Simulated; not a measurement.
Related calculations, starting from InSe (layers cut from the bulk crystal).

The cell holds 4 atoms: 2 Se and 2 In. Cell: a = 4.028 Å, b = 4.028 Å, c = 34.000 Å, α = 90.0°, β = 90.0°, γ = 120.0°. It derives from InSe. Vacuum lies along c.

```xyz
4
Lattice="4.0283 0.0000 0.0000 -2.0142 3.4886 0.0000 0.0000 0.0000 34.0000" Properties=species:S:1:pos:R:3
Se    0.0000    2.3257   14.3084
In    2.0142    1.1629   15.6028
In    2.0142    1.1629   18.3972
Se    0.0000    2.3257   19.6916
```

The structure was relaxed with PBE-D3(BJ). The runs that relaxed it are not among those shown. PAW set soft_1, made with PBE.

G0W0 on PBE, 6×6×1 mesh, default PAW files, bands and screening cutoff raised together. Program: an electronic-structure code.

```tsv
run	1000 / bands	G0W0 gap (eV)
1455 bands, 120 eV	0.6873	2.820
389 bands, 48 eV	2.571	2.818
156 bands, 24 eV	6.41	2.834
```

**Question.** Fit the values against 1000 / bands by a straight line and predict the withheld run, 805 bands, 80 eV (1000 / bands = 1.242). How good is the prediction?

Least squares: the means are x = 3.223 and y = 2.824 eV; Σ(x − x̄)(y − ȳ) = 0.04747 and Σ(x − x̄)² = 17.01, so the slope is 0.00279.

G0W0: 2.815 +0.00279 x eV, with an r.m.s. residual of 0.003 eV. It predicts 2.818 eV; the run gave 2.831 eV, a miss of +0.013 eV, 79 % of the range of the series. The form is too simple for this series.

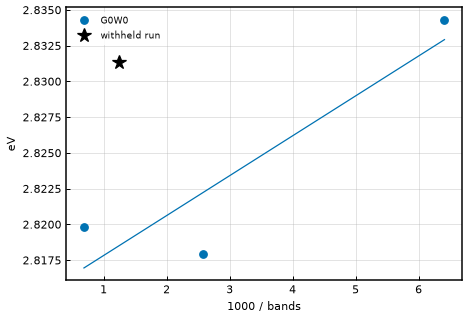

The fit and the withheld run.

The intercept estimates the gap at the basis limit on this mesh.

Limits: not at the basis limit; coarse mesh for a sheet; no spin-orbit coupling.

[Paths, hosts, dates, memory and timing lines, banners, echoed tables and standing remarks are left out of the program output.]

Wall times in the study that this comes from, which may hold more runs than are used here (G0W0, PBE, InSe, 4 atoms, k-mesh 6×6×1, cutoff 420 eV, contour deformation), all on 1 × NVIDIA H100 80GB HBM3 (shared by up to 6 runs) with 3 threads of AMD EPYC 7R13 (Zen 3), shared host:

| empty bands | screening cutoff | wall time |
| --- | --- | --- |
| 776 | 80 eV | 53 s |
| 360 | 48 eV | 44 s |
| 127 | 24 eV | 31 s |
| 1426 | 120 eV | 87 s |

[Logs are printed without paths, hosts, clocks, repeated set-up lines and the standing remarks that a program may print on its own settings, such as how far it seeks lower states.]

[Runs of the session that timed out or met a known fault of the program may be left out.]

[Cells called generated may have been cut or substituted from an entry of the Crystallography Open Database or the Materials Project.]

[Hosts, paths, dates, database ids (printed as entryN), source tags and the programs' standing remarks are cut or masked in the printed files.]
